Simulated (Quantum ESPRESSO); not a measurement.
# Which axis? Three views of RuP

RuP (space group Pnma, No. 62), with a = 5.551 Å, b = 3.152 Å and c = 6.204 Å. This is the relaxed structure, by PBE in Quantum ESPRESSO.

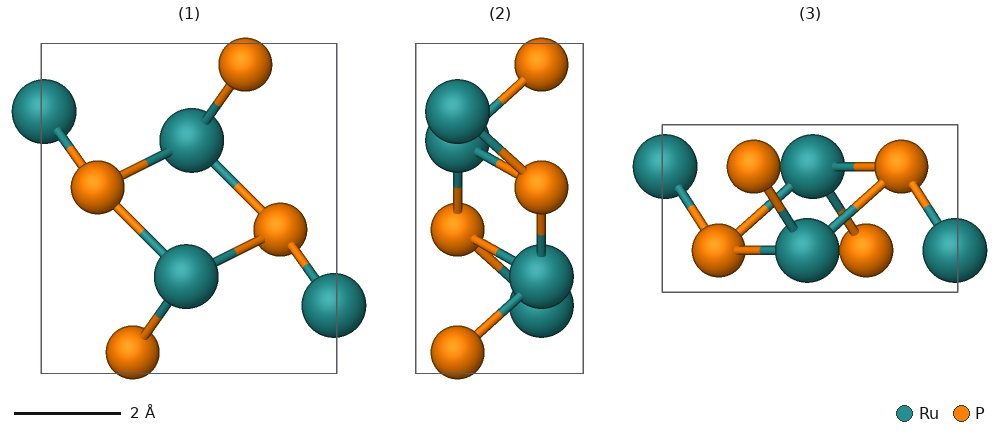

**Panel (1) looks down which axis?** Down b: its outline is spanned by a and c (5.55 by 6.20 Å), which the scale bar confirms.

**Panel (2) looks down which axis?** Down a: its outline is spanned by b and c (3.15 by 6.20 Å), which the scale bar confirms.

**Panel (3) looks down which axis?** Down c: its outline is spanned by a and b (5.55 by 3.15 Å), which the scale bar confirms.

Run time: 16 min on 4 MPI ranks of Arm Neoverse V1, shared host (Quantum ESPRESSO's pw.x, cell relaxation, PBE, PRu, 8 atoms, k-mesh 6×8×4, cutoff 612.3 eV).

[This study's Quantum ESPRESSO runs used version 7.5.]
